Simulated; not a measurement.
**Ca2Si: geometry relaxation (part 1 of 2)**

The run: geometry relaxation of Ca2Si (12 atoms in the cell). Method and program: DFT, r2SCAN, plane-wave PAW, default files, scalar-relativistic, no spin polarisation.

The structure derives from a Materials Project entry. It belongs to a series of runs on one base structure; here: functional r2SCAN, ions relaxed at fixed cell. Figures and captions count atoms from 1; the log counts them from 0 in places.

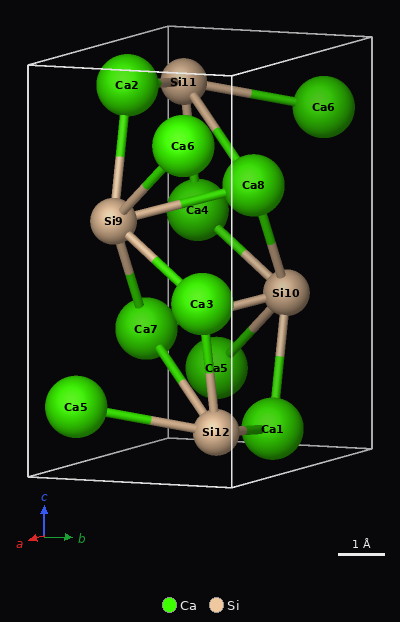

Fig. 1: The input geometry (ball-and-stick view of the cell of the calculation, seen slightly off an axis; atoms are numbered from 1 in the order of the input).

## The input
```yaml
crystal:
  lattice:
    - [7.60545113, 0.0, 0.0]
    - [0.0, 4.83215368, 0.0]
    - [0.0, 0.0, 9.02186365]
  atoms:
    - { symbol: Ca, position: [0.34566195, 0.75, 0.07506997] }
    - { symbol: Ca, position: [0.65433805, 0.25, 0.92493003] }
    - { symbol: Ca, position: [0.84566195, 0.75, 0.42493003] }
    - { symbol: Ca, position: [0.15433805, 0.25, 0.57506997] }
    - { symbol: Ca, position: [0.019091, 0.25, 0.17858998] }
    - { symbol: Ca, position: [0.980909, 0.75, 0.82141002] }
    - { symbol: Ca, position: [0.519091, 0.25, 0.32141002] }
    - { symbol: Ca, position: [0.480909, 0.75, 0.67858998] }
    - { symbol: Si, position: [0.75305103, 0.25, 0.60400976] }
    - { symbol: Si, position: [0.24694897, 0.75, 0.39599024] }
    - { symbol: Si, position: [0.25305103, 0.25, 0.89599024] }
    - { symbol: Si, position: [0.74694897, 0.75, 0.10400976] }
kpoints:
  mp_grid: { grid: [4, 6, 3] }
scf:
  occupations: { method: fermi_dirac, width: 0.01 }
hamiltonian:
  xc: r2scan
  pseudopotentials: { kind: paw }
output:
  forces: true
  stress: true
  populations: true
  efg: { quadrupole_moments_barn: { Ca: -0.0408 }, contact_densities: true }
relax:
  f_tol: 0.02
  max_steps: 60
```

Run on 1 thread of Arm Neoverse V2, 24 GiB of memory available, shared host.

Run as:
```bash
dft run input.yaml --threads 1 --pin off --max-ram 3072MiB --backend cpu --events-out ev --progress --plain --runs-dir out
```

## The program's output
```
Warning: output.stress: scf.convergence.dr2_threshold = 1e-7 eV (the SCF's general default) is looser than the 1.2e-9 eV advised for a printed stress (1e-10 eV for each atom of the cell: 12). What an SCF threshold leaves in a stress goes as its square root, and in the free energy as the threshold itself, and one threshold admits the most on a small cell: of the crystals measured, under no hybrid functional and no lock of the moments, on runs that ended without the residual-converged pass, on stresses that held no estimate of that error, the worst erred by over 100 MPa in a component at 1e-7 eV an atom and by under 5 at 1e-10. Every solve of this run answers to scf.convergence.dr2_threshold, and the tensor of one is reported: a single SCF on the reported geometry and on this run's grids (its basis.xc_grid and basis.ecutrho_ratio typed), with scf.convergence.dr2_threshold at 1.2e-9 eV or tighter, prints it and tightens no other solve. Else set scf.convergence.dr2_threshold to 1.2e-9 eV or tighter. The threshold is an SCF's pass mark: one that does not reach it within its budget of iterations ends unconverged, or closes short of it on a stop that the run arms, and scf.convergence.dr2_threshold's page says what that costs each kind of run
Engine: dft, aarch64-unknown-linux-gnu
Pseudopotentials: kind: paw
Pseudopotential: Ca, paw, valence charge 10, recommended cutoff 500 eV (meta_gga), Ca.paw
Pseudopotential: Si, paw, valence charge 4, recommended cutoff 500 eV (meta_gga), Si.paw
Functional definition: r2SCAN
  parameter k0 = 0.174
  parameter k1 = 0.065
  parameter a1 = 4.9479
  exchange = r2scan_x(k0 = k0, k1 = k1, a1 = a1)
  correlation = r2scan_c
Crystal: 12 atoms, lattice volume = 331.560 Å³
Basis set: ecut = 500 eV, 8439 PW (Γ), exchange–correlation on 240×144×288 points (64 copies of the dense FFT grid, shifted against one another)
Bands: 60, of which v1, the nominal top of the filled ones, is band 48 counted from 1 (47 counted from 0)
Symmetry: 8 space group operations
Space group: Pnma (ITA 62), of the structure as read, at distance tolerance 6.9e-5 Å
k-points: 24 of 72
Non-local potential: Ca, projectors of the file, l = 0: 3, l = 1: 2, l = 2: 2
Non-local potential: Si, projectors of the file, l = 0: 2, l = 1: 2, l = 2: 2
PAW form: soft (Blöchl's): semilocal exchange-correlation on the pseudo side does not see the compensation charge
PAW frozen core: Ca, regenerated for the run's functional (the file was generated under x = pbe(κ = 0.804, μ = 0.2195149727645171), c = pbe(β = 0.06672455060314922))
PAW frozen core: Si, regenerated for the run's functional (the file was generated under x = pbe(κ = 0.804, μ = 0.2195149727645171), c = pbe(β = 0.06672455060314922))
PAW one-centre angular grid: Ca, 302 points (default); XC on 160 Gauss nodes
PAW one-centre angular grid: Si, 302 points (default); XC on 160 Gauss nodes
Initial density: superposition of atomic densities (neutral atoms: chi_scale 0, normalization atom), corrected by the library's trained network
Initial wavefunctions: pseudopotential atomic-orbital guess
Functional: x = r2scan, c = r2scan; τ floored in thin density (d = 2e-4 eV/Å³)
SCF iter   1: F=—  HF=-17135.839119 eV  |F-HF|=—  |Δ(HF+E_count)|=         —  Δρ=5.71e-3  dr2=1.67e-1  dr2_τ=3.39e-2  ethr=1.77e-3  ⟨swp⟩=11.8  Hψ=7253  notcnv=0  defer=2
preconditioner: auto → Resta (q_TF=auto, 2.219 Å⁻¹)  ε∞=6.9  [insulator: Δε(μ)=0.507 eV  Ē_g=4.737 eV  σ=0.010 eV  W_gap=1.00  n_scr=68 (ndim 8)  ℏωp=11.5 eV  f_vac=0.000  D(μ)=0.00/eV (n_scr^D=0)  ε∞_Penn≈6.9]
SCF iter   2: F=—  HF=-17136.190873 eV  |F-HF|=—  |Δ(HF+E_count)|=   3.52e-1  Δρ=3.14e-3  dr2=5.86e-2  dr2_τ=6.08e-4  ethr=1.74e-4  ⟨swp⟩=4.0  Hψ=3101  notcnv=0  defer=126
SCF iter   3: F=—  HF=-17136.185443 eV  |F-HF|=—  |Δ(HF+E_count)|=   5.43e-3  Δρ=5.89e-4  dr2=1.36e-3  dr2_τ=1.55e-4  ethr=6.10e-5  ⟨swp⟩=3.3  Hψ=2300  notcnv=0  defer=126
SCF iter   4: F=—  HF=-17136.186446 eV  |F-HF|=—  |Δ(HF+E_count)|=   1.00e-3  Δρ=2.31e-4  dr2=2.92e-4  dr2_τ=4.83e-6  ethr=1.42e-6  ⟨swp⟩=2.0  Hψ=1887  notcnv=0  defer=126
SCF iter   5: F=—  HF=-17136.186567 eV  |F-HF|=—  |Δ(HF+E_count)|=   1.21e-4  Δρ=4.61e-5  dr2=1.47e-5  dr2_τ=4.81e-7  ethr=3.05e-7  ⟨swp⟩=2.0  Hψ=1850  notcnv=0  defer=126
SCF iter   6: F=-17136.186578 eV  HF=-17136.186578 eV  |F-HF|=5.79e-7  |Δ(HF+E_count)|=   1.07e-5  Δρ=1.52e-5  dr2=1.13e-6  dr2_τ=5.78e-8  ethr=1.04e-8  ⟨swp⟩=4.0  Hψ=4223  notcnv=0
SCF 1 converged in 6 iterations: F = -17136.186578 eV  dr2 = 1.13e-6
  greatest PAW one-centre occupation: 0.995 electrons in one spin orbital (limit 2), on the Ca atom at site 3 (counted from 0), in its partial waves of l = 0
relax step   1: F+E_penalty+E_count = -17136.18657834 eV  Δ(F+E_penalty+E_count) = +0.000e0 eV  max|allowed force component| = 2.554e-2 eV/Å  Δτ_max = 0.0000 Å  (6 SCF iters, dr2 threshold 1.00e-5 eV, accepted)
Initial density: handed on by an earlier stage of this run
Initial wavefunctions: those handed on with the density
iter 1 solved again at ethr=3.56e-7 eV; its pass at ethr=3.10e-3 eV (dr2=3.41e-4 eV) is discarded
SCF iter   1: F=—  HF=-17136.176546 eV  |F-HF|=—  |Δ(HF+E_count)|=         —  Δρ=3.80e-4  dr2=4.59e-4  dr2_τ=1.87e-2  ethr=3.56e-7  ⟨swp⟩=3.0  Hψ=4429  notcnv=0  defer=122
preconditioner: auto → Resta (q_TF=auto, 2.219 Å⁻¹)  ε∞=7.2  [insulator: Δε(μ)=0.514 eV  Ē_g=4.647 eV  σ=0.010 eV  W_gap=1.00  n_scr=68 (ndim 8)  ℏωp=11.5 eV  f_vac=0.000  D(μ)=0.00/eV (n_scr^D=0)  ε∞_Penn≈7.2]
SCF iter   2: F=—  HF=-17136.186710 eV  |F-HF|=—  |Δ(HF+E_count)|=   1.02e-2  Δρ=1.85e-4  dr2=2.10e-4  dr2_τ=8.24e-6  ethr=3.56e-7  ⟨swp⟩=2.0  Hψ=2636  notcnv=0  defer=122
SCF iter   3: F=—  HF=-17136.186639 eV  |F-HF|=—  |Δ(HF+E_count)|=   7.06e-5  Δρ=9.52e-5  dr2=2.04e-5  dr2_τ=6.91e-6  ethr=2.18e-7  ⟨swp⟩=2.0  Hψ=2278  notcnv=0  defer=122
SCF iter   4: F=—  HF=-17136.186773 eV  |F-HF|=—  |Δ(HF+E_count)|=   1.34e-4  Δρ=3.79e-5  dr2=3.85e-6  dr2_τ=8.52e-7  ethr=2.13e-8  ⟨swp⟩=2.0  Hψ=2117  notcnv=0  defer=122
SCF iter   5: F=—  HF=-17136.186776 eV  |F-HF|=—  |Δ(HF+E_count)|=   3.45e-6  Δρ=4.95e-6  dr2=1.29e-7  dr2_τ=6.26e-9  ethr=4.01e-9  ⟨swp⟩=2.0  Hψ=2470  notcnv=0  defer=122
SCF iter   6: F=-17136.186776 eV  HF=-17136.186776 eV  |F-HF|=7.11e-9  |Δ(HF+E_count)|=   6.33e-8  Δρ=1.45e-6  dr2=6.36e-9  dr2_τ=7.40e-10  ethr=1.04e-10  ⟨swp⟩=4.0  Hψ=4222  notcnv=0
SCF 2 converged in 6 iterations: F = -17136.186776 eV  dr2 = 6.36e-9
  greatest PAW one-centre occupation: 0.995 electrons in one spin orbital (limit 2), on the Ca atom at site 1 (counted from 0), in its partial waves of l = 0
relax step   2: F+E_penalty+E_count = -17136.18677629 eV  Δ(F+E_penalty+E_count) = -1.979e-4 eV  max|allowed force component| = 1.503e-2 eV/Å  Δτ_max = 0.0098 Å  (6 SCF iters, accepted)
NSCF: frozen V_eff on 24 k-points
the band table was solved once a step of the walk had ended and its energy, with any forces and stress, was formed, with the checks that follow a solve (7178 applications of the Hamiltonian). They found nothing against the state; the energy, forces and stress were not computed again (output.eigenvalues in the input reference)
iter 1 solved again at ethr=6.62e-12 eV; its pass at ethr=3.10e-3 eV (dr2=6.36e-9 eV) is discarded
SCF iter   1: F=—  HF=-17136.186776 eV  |F-HF|=—  |Δ(HF+E_count)|=         —  Δρ=1.45e-6  dr2=6.37e-9  dr2_τ=7.40e-10  ethr=6.62e-12  ⟨swp⟩=1.0  Hψ=4008  notcnv=0
preconditioner: auto → Resta (q_TF=auto, 2.219 Å⁻¹)  ε∞=7.2  [insulator: Δε(μ)=0.512 eV  Ē_g=4.645 eV  σ=0.010 eV  W_gap=1.00  n_scr=68 (ndim 8)  ℏωp=11.5 eV  f_vac=0.000  D(μ)=0.00/eV (n_scr^D=0)  ε∞_Penn≈7.2]
SCF iter   2: F=-17136.186776 eV  HF=-17136.186776 eV  |F-HF|=2.50e-9  |Δ(HF+E_count)|=   6.01e-9  Δρ=8.79e-7  dr2=2.92e-9  dr2_τ=1.79e-10  ethr=6.62e-12  ⟨swp⟩=3.0  Hψ=3639  notcnv=0
SCF 3 converged in 2 iterations: F = -17136.186776 eV  dr2 = 2.92e-9
```

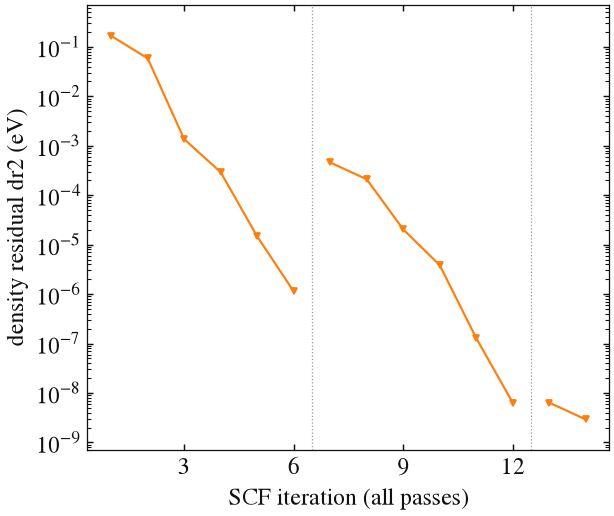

Fig. 2: Convergence of the self-consistent field: density residual dr2 against the SCF iteration. Dotted lines part the SCF passes that the log prints in full.

```
NSCF: frozen V_eff on 24 k-points
the band table was solved once a step of the walk had ended and its energy, with any forces and stress, was formed, with the checks that follow a solve (5882 applications of the Hamiltonian). They found nothing against the state; the energy, forces and stress were not computed again (output.eigenvalues in the input reference)
SCF converged after 2 iterations
Free energy (F): -17136.186776 eV
Harris-Foulkes:  -17136.186776 eV  (|F-HF|=2.50e-9)
Internal energy: -17136.186776 eV  (E = F + TS)
E sigma→0 (E₀):  -17136.186776 eV
Fermi energy:    6.815357 eV
--- Per-component energies (eV) ---
  E_band       = -1242.034216
  E_kinetic    = 2376.827415
  E_local      = -6285.544243  (includes V_loc(G=0)·N_el)
  E_nonlocal   = 604.882370
  E_hartree    = 2101.589126
  E_xc         = -1295.440755
  E_vxc        = -1741.650494  (∫ρ·V_xc dr)
  E_paw        = -8987.675924  (= ΣΔE_a)
  E_vpaw       = -499.311755  (= ΣTr[D̂ρ^β])
  E_aug_tail   = -0.000014  (compensation charges beyond the density's cutoff)
  E_vtau       = 99.584339  (kinetic-family band-sum trace: ∫τ·v_τ [+ j·A + Jᵃ·Aᵃ] dr)
  E_ewald      = -5648.753698
  E_core_change = -2.071054  (= ΣΔE_core)
  E_smearing   = -0.000000  (= −TS)
  E_closure    = -0.000000  (closes the sum)
  Σ components = -17136.186776   (vs F -17136.186776, Δ=0.00e0)
--- Forces (eV/Å), atoms counted from 1 ---
  atom   1  Ca     0.01269189    -0.00000000     0.00176006
  atom   2  Ca    -0.01269189     0.00000000    -0.00176006
  atom   3  Ca     0.01269189     0.00000000    -0.00176006
  atom   4  Ca    -0.01269189    -0.00000000     0.00176006
  atom   5  Ca    -0.00086113     0.00000000     0.01087090
  atom   6  Ca     0.00086113     0.00000000    -0.01087090
  atom   7  Ca    -0.00086113    -0.00000000    -0.01087090
  atom   8  Ca     0.00086113     0.00000000     0.01087090
  atom   9  Si    -0.01503577     0.00000000    -0.00395435
  atom  10  Si     0.01503577    -0.00000000     0.00395435
  atom  11  Si    -0.01503577     0.00000000     0.00395435
  atom  12  Si     0.01503577     0.00000000    -0.00395435
  max |Σ_I F_I| component: 1.73e-18 eV/Å
--- Stress (GPa, compression-positive) ---
        0.001402       0.000000       0.000000
        0.000000      -0.275034       0.000000
        0.000000       0.000000      -0.192163
  P = ⅓ Tr σ = -0.1553 GPa (-1.553 kbar)
```

Cost: the run behind this (12 atoms in its input) took 2.8 min of wall time on one thread of Arm Neoverse V2. The machine was shared, so the time is rough. The program was a development build.
